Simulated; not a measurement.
**Run report: W5SiS10F, geometry relaxation (part 1 of 5)**

- system: W5SiS10F (slab, 17 atoms in the cell)
- method: DFT PBE+D3(BJ), scalar-relativistic, plane waves, PAW, spin-polarised

The structure derives from an entry of the Crystallography Open Database. The input holds or restrains some coordinates. Forces given for the steps count only the free coordinates. It belongs to a series of runs on one base structure; here: SiF put at a hollow S-S site. Figures and captions count atoms from 1; the log counts them from 0 in places.

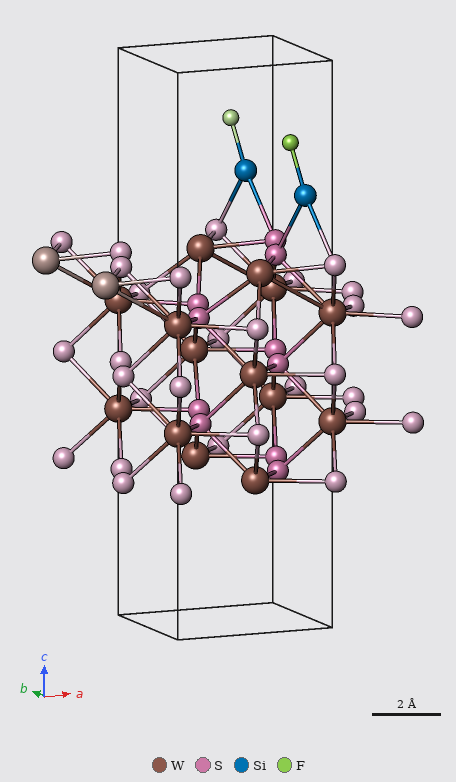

Fig. 1: The structure as given in the input (ball-and-stick view of the cell of the calculation, with the vacuum cut short, seen slightly off an axis; neighbours outside the cell are drawn fainter). An atom can appear more than once, as a periodic image.

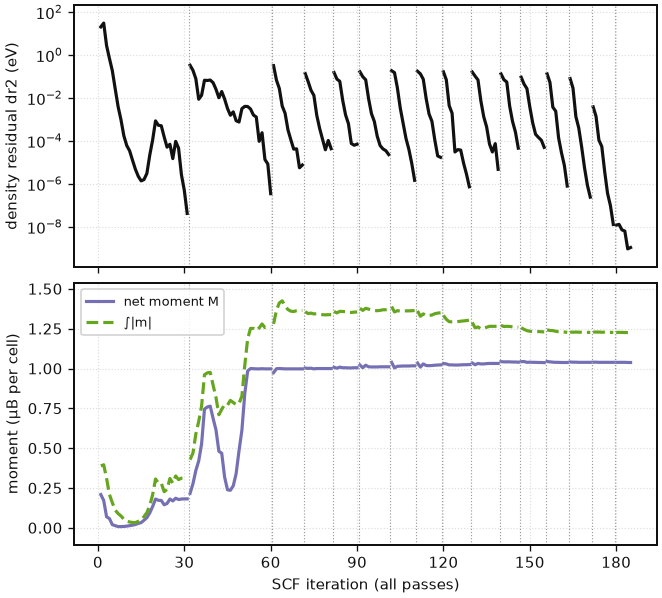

Fig. 2: Convergence of the self-consistent field: density residual dr2 and magnetic moment against the SCF iteration. The dotted lines part the SCF passes of the relaxation: geometry steps, rejected trials and re-solves on a re-selected basis. The 16 passes take 6 to 31 iterations each, 185 in all. The net moment goes from 0.2 to 1.0 μB per cell.

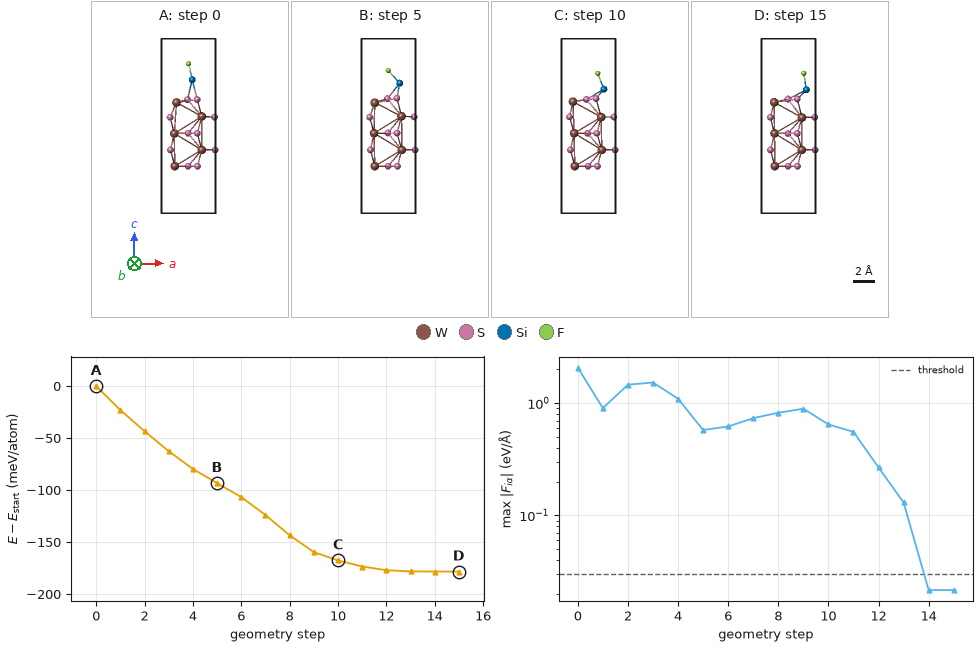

Fig. 3: Frames of the restrained relaxation (ball-and-stick view of the cell of the calculation, with the vacuum cut short (origin shifted), along the b axis) above the curves, on which the letters mark them (the first geometry is step 0 here and step 1 in the log).

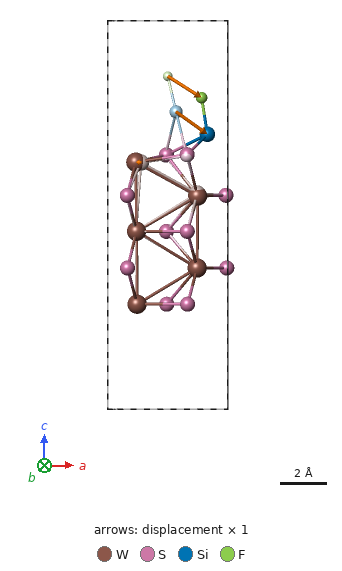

Fig. 4: Start (faint) and end (solid) with the displacements as orange arrows, at true length (ball-and-stick view of the cell of the calculation, with the vacuum cut short (origin shifted), along the b axis). The energy falls by 178 meV per atom in 15 geometry steps. Largest force component: 2.1 eV/Å at the start, 0.022 eV/Å at the end. The largest move is that of F17, 1.75 Å. By element the largest moves are F 1.75 Å, Si 1.73 Å, W 0.23 Å, S 0.09 Å. The cell stays as it was. Among the contacts that change: W10–W13 2.903 → 3.177 Å, S14–Si16 2.500 → 2.256 Å, S15–Si16 2.491 → 2.256 Å, W13–S15 2.277 → 2.438 Å. Among the angles that change: S15–Si16–F17 154.8° → 107.1°, W10–S15–Si16 96.1° → 69.1°, W13–S15–Si16 69.8° → 95.8°. (Atoms are counted from 1 in the order of the input.)

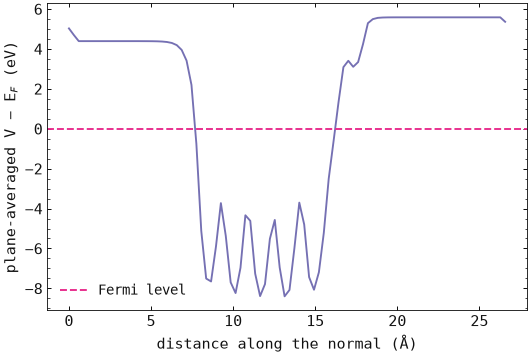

Fig. 5: Plane average of the electrostatic potential energy of an electron across the cell, from the Fermi level. The vacuum level lies 5.58 eV above the Fermi level on the upper side and 4.39 eV on the lower.

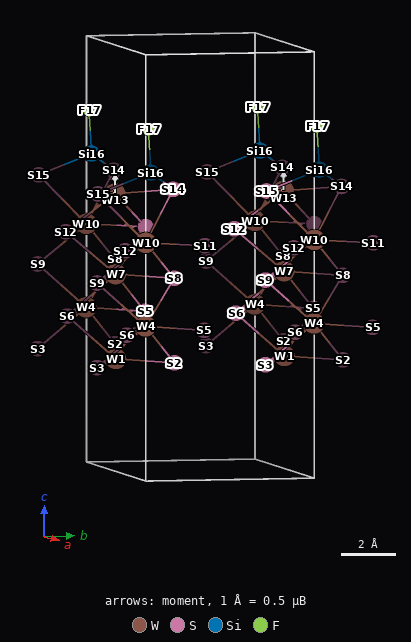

Fig. 6: Magnetic moments of the sites as white arrows (ball-and-stick view of the cell of the calculation, with the vacuum cut short, seen slightly off an axis; neighbours outside the cell are drawn fainter; atoms are numbered from 1 in the order of the input); small moments hardly show. The run is collinear, so the axis drawn is arbitrary. Site moments: W13 (0.41 μB). They are counted near the atoms and needn't add up to the moment of the cell.

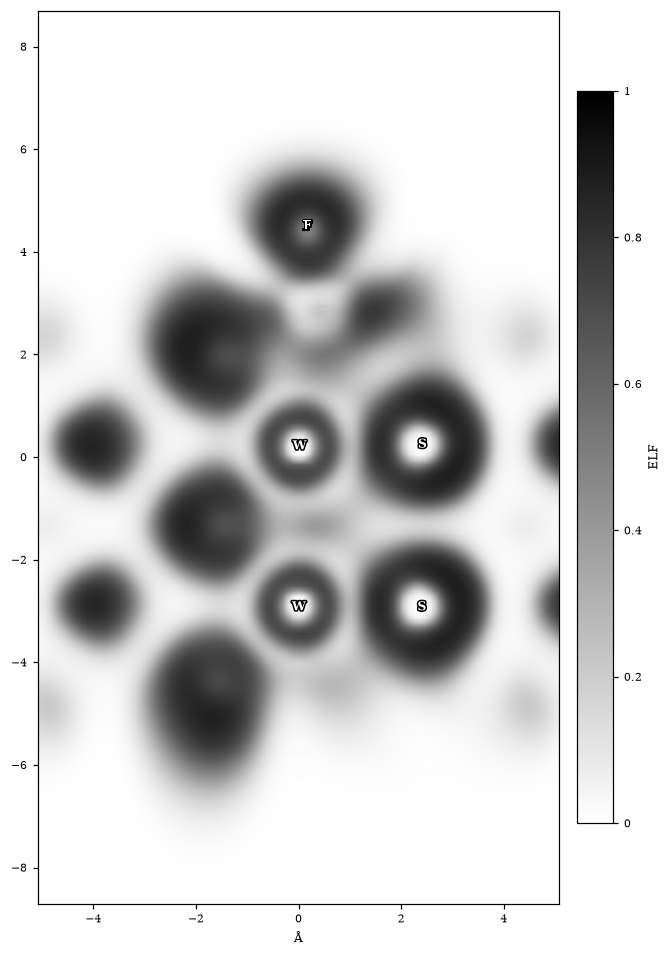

Fig. 7: ELF on the (11̄0) plane of the calculation cell, a cut from vacuum to vacuum. The section cuts through W, S and F sites. W–S (2.41 Å): the ELF is about 0.50 at the midpoint. The strong features right at W lie inside the PAW spheres (semicore, d or f shells) and say nothing about bonding. In a PAW calculation such maps are meaningful between the atoms, not at the nuclei.

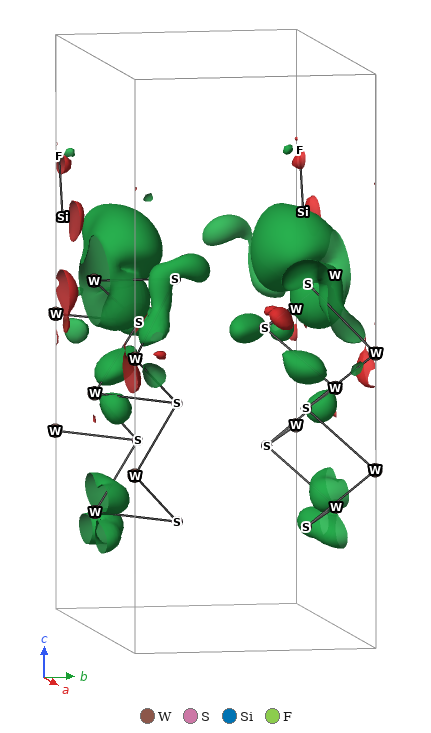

Fig. 8: Isosurfaces of the spin density (up minus down) at +0.008 (green) and −0.008 e/Å³ (red), seen slightly off an axis. Sticks mark near contacts. The spin density sits on W: +0.4 μB in one cell of 17 atoms. The cell of the calculation (17 atoms) carries 1.0 μB net.

The input and output of the run follow.

### The input
```yaml
crystal:
  lattice:
    - [5.4684362421, 0.0, 0.0]
    - [1.8228120807, 6.0393060482, 0.0]
    - [0.0, 0.0, 26.8644062729]
  atoms:
    - { symbol: W, position: [0.5006554632, 0.9980336103, 0.3164037915] }
    - { symbol: S, position: [0.7472223778, 0.2583328667, 0.3164037915] }
    - { symbol: S, position: [0.920822159, 0.7375335231, 0.3164037915] }
    - { symbol: W, position: [0.0006554632, 0.9980336103, 0.3751656175] }
    - { symbol: S, position: [0.2472223778, 0.2583328667, 0.3751656175] }
    - { symbol: S, position: [0.420822159, 0.7375335231, 0.3751656175] }
    - { symbol: W, position: [0.4913915085, 0.9979630858, 0.4344033721] }
    - { symbol: S, position: [0.7464273645, 0.2534685465, 0.4352903834] }
    - { symbol: S, position: [0.9174547171, 0.7422748724, 0.4352914691] }
    - { symbol: W, position: [0.0014725051, 0.9979944619, 0.4961180476] }
    - { symbol: S, position: [0.2369198019, 0.2611450809, 0.4931924561] }
    - { symbol: S, position: [0.4130947121, 0.7328142157, 0.4929030488] }
    - { symbol: W, position: [0.5320764926, 0.9960297171, 0.5463238195] }
    - { symbol: S, position: [0.7347082629, 0.2606129039, 0.5567596852] }
    - { symbol: S, position: [0.9149475963, 0.7353183599, 0.5572336317] }
    - { symbol: Si, position: [0.8248279296, 0.9979656319, 0.6287036646], spin: 1.0 }
    - { symbol: F, position: [0.7556826387, 1.0699601164, 0.6864008266] }
basis:
  ecutwfc: 420
kpoints:
  mp_grid: { grid: [5, 5, 1] }
hamiltonian:
  xc: pbe
  dispersion: d3bj
scf:
  occupations: { method: gaussian, width: 0.05 }
output:
  forces: true
  eigenvalues: true
  populations: true
  write_density: true
  write_potential: true
  elf: true
  volumetric_format: npy
magnetization:
  spin_polarized: true
relax:
  adjacent_minimum: "off"
  f_tol: 0.03
  max_steps: 70
  constraints: [{ sites: [0, 1, 2, 3, 4, 5] }]
efield:
  axis: 3
  dipole_correction: true
  ramp_width: 0.04
```

Launched with:
```bash
dft run input.yaml --threads 4 --pin off --max-ram 10240MiB --backend cpu --events-out ev --progress --plain --runs-dir out
```

### What the program printed
```
Engine: dft, aarch64-unknown-linux-gnu
Pseudopotentials: kind: paw
Pseudopotential: W, paw, valence charge 14, recommended cutoff 420 eV (normal), W.paw
Pseudopotential: S, paw, valence charge 6, recommended cutoff 420 eV (normal), S.paw
Pseudopotential: Si, paw, valence charge 4, recommended cutoff 420 eV (normal), Si.paw
Pseudopotential: F, paw, valence charge 7, recommended cutoff 420 eV (normal), F.paw
Functional definition: PBE
  parameter kappa = 0.804
  parameter beta = 0.06672455060314922
  exchange = pbe_x(kappa = kappa, mu = beta*pi^2/3)
  correlation = pbe_c(beta = beta)
Crystal: 17 atoms, lattice volume = 887.212 Å³
Basis set: ecut = 420 eV, 17355 PW (Γ), exchange–correlation on 80×90×360 points (8 copies of the dense FFT grid, shifted against one another)
Bands: 88, of which v1, the nominal top of the filled ones, is band 71 counted from 1 (70 counted from 0)
Symmetry: 1 space group operations
k-points: 13 of 25 (time reversal used)
Non-local potential: W, projectors of the file, l = 0: 3, l = 1: 2, l = 2: 2, l = 3: 1
Non-local potential: S, projectors of the file, l = 0: 2, l = 1: 2, l = 2: 2
Non-local potential: Si, projectors of the file, l = 0: 2, l = 1: 2, l = 2: 2
Non-local potential: F, projectors of the file, l = 0: 2, l = 1: 2, l = 2: 1
PAW form: soft (Blöchl's): semilocal exchange-correlation on the pseudo side does not see the compensation charge
PAW one-centre angular grid: W, 590 points (default); XC on 64 Gauss nodes
PAW one-centre angular grid: S, 110 points (default); XC on 64 Gauss nodes
PAW one-centre angular grid: Si, 110 points (default); XC on 64 Gauss nodes
PAW one-centre angular grid: F, 110 points (default); XC on 64 Gauss nodes
Initial density: superposition of atomic densities (neutral atoms: chi_scale 0, normalization atom)
Starting moments: Σ|m| = 1 μB on 1 of 17 sites
Initial wavefunctions: pseudopotential atomic-orbital guess
Functional: x = pbe(κ = 0.804, μ = 0.2195149727645171), c = pbe(β = 0.06672455060314922)
```

Timing: the PBE+D3(BJ) relaxation behind this (17 atoms in its input) took 37 min on 4 threads of Arm Neoverse V2, with a peak memory of 3.1 GiB. The host was shared with other jobs. The program was a development build.
